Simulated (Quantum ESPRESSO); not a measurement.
# MoS₂ and WS₂: how the bands change down the column

MoS₂ and WS₂ in single layers of one structure, both computed with PBE and spin–orbit coupling in Quantum ESPRESSO. They differ in one element alone, Mo and W, which stand in one column of the periodic table. Each panel has its zero at its own valence-band top.

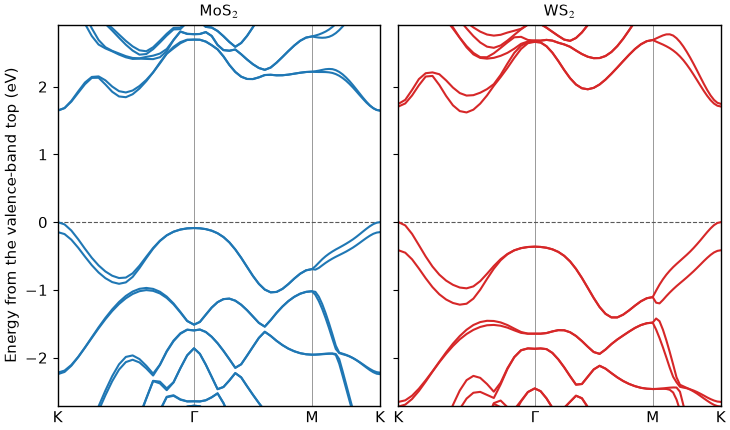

| compound | a (Å) | gap on the path (eV) | kind | valence top | conduction bottom |
| --- | --- | --- | --- | --- | --- |
| MoS₂ | 3.17 | 1.65 | direct | K | K |
| WS₂ | 3.15 | 1.62 | indirect | K | between K and Γ (about 50 % of the way from K) |

From MoS₂ to WS₂ the gap falls, from 1.65 to 1.62 eV. MoS₂ is direct and WS₂ is indirect. Spin–orbit coupling is included.

Measured cost of this study's runs, whether or not they are used above (Quantum ESPRESSO's pw.x, PBE, spin-orbit, 3 atoms), on shared hosts:

| run | formula | k-mesh | cutoff | hardware | wall time |
| --- | --- | --- | --- | --- | --- |
| SCF | MoS2 | 12×12×1 | 1088.5 eV | 8 MPI ranks of Arm Neoverse V1 | 2 min |
| bands at fixed density | MoS2 | – | 1088.5 eV | 8 MPI ranks of Arm Neoverse V1 | 3.3 min |
| SCF | WS2 | 12×12×1 | 1006.8 eV | 8 MPI ranks of Arm Neoverse V2 | 90 s |
| bands at fixed density | WS2 | – | 1006.8 eV | 8 MPI ranks of Arm Neoverse V2 | 2.5 min |

Each time is that of one step. Some steps read the files of earlier runs, which need not all be listed here.

[This study's Quantum ESPRESSO runs used version 7.5.]
